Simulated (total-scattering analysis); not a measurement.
# S(Q) of liquid 2-propanol

Liquid 2-propanol at 320 K, in a periodic box of 672 atoms; classical molecular dynamics, MMFF94 bonds, angles, torsions, charges and radii (Halgren, J. Comput. Chem. 17, 490 (1996)) in harmonic and 12-6 forms. The density is 0.79 g/cm³ at fixed volume. All curves are averages over 8.0 ps.

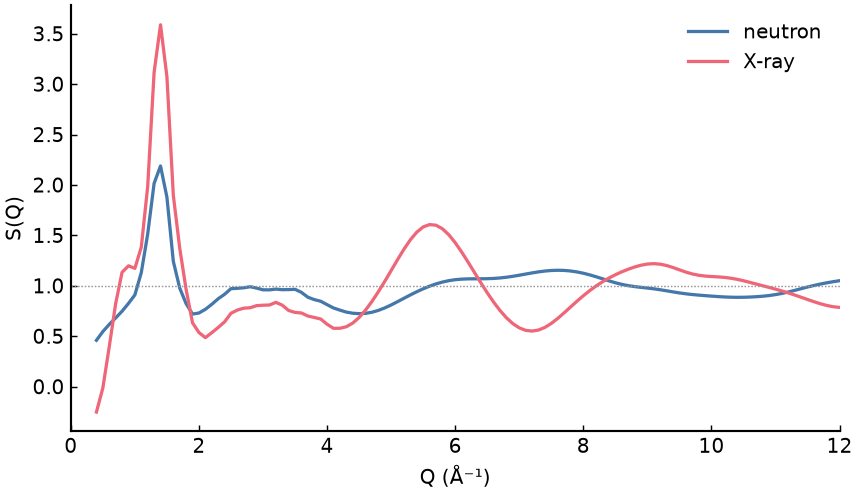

The X-ray curve is highest at Q = 1.39 Å⁻¹ (S ≈ 3.6), the neutron curve at 1.38 Å⁻¹ (S ≈ 2.2). The two differ because they weigh the pairs of atoms differently: C–C counts for 28 % with X-rays (at Q = 0, by the numbers of electrons) and 6 % with neutrons, H–H for 6 % and 45 %. For neutrons all hydrogen is taken as deuterium. A peak at 1.39 Å⁻¹, the first clear one of the X-ray curve, means a repeat length of 2π/1.39 = 4.52 Å. S(Q) may fall below zero in this (Faber–Ziman) form, because a smooth part from the difference between the atoms, ⟨f²⟩ − ⟨f⟩², is taken off first.

The run (LAMMPS, dynamics of 48300 steps in all, H8C3O, 672 atoms) took 2.2 min on 1 thread of Arm Neoverse V1, shared host.

[The MMFF94 radii named for the starting cell were scaled by 0.96; in molecules described by MMFF94, hydrogen bound to N, O or S took a small fixed 12-6 site in their place.]
